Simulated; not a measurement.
# Atoms in CO₂

CO₂, tetragonal, space group I4̄2d (No. 122); a = 3.868 Å and c = 5.894 Å. This is the relaxed structure, by LDA.

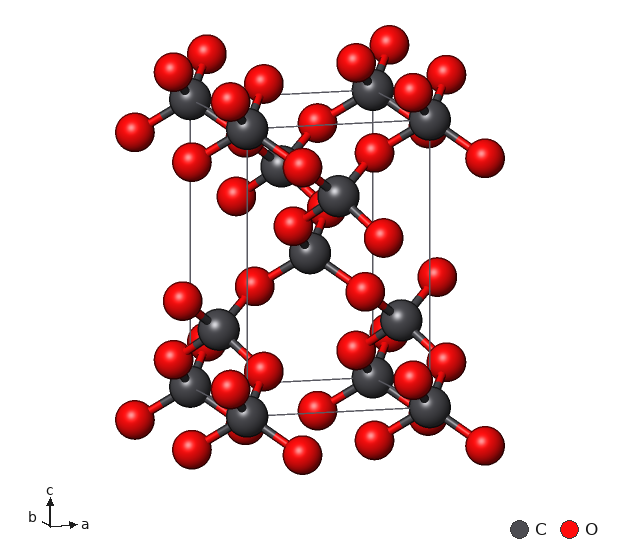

Thin lines mark the conventional cell. Atoms beyond the cell are drawn where they complete the neighbours of those inside.

**By how many O atoms is C surrounded, and in which shape?** Four O, at the corners of a tetrahedron, 1.38 Å away.

**And seen from O: to which atoms is it bound?** To two C.

**Which formula do these two numbers give?** Each C has 4 bonds to O and each O has 2 to C, so there are 4/2 = 2 O for each C: CO₂.

Run time: 11 s on 8 threads of Arm Neoverse V1, shared host (cell relaxation, LDA, CO2, 6 atoms, k-mesh 8×8×8, cutoff 420 eV).
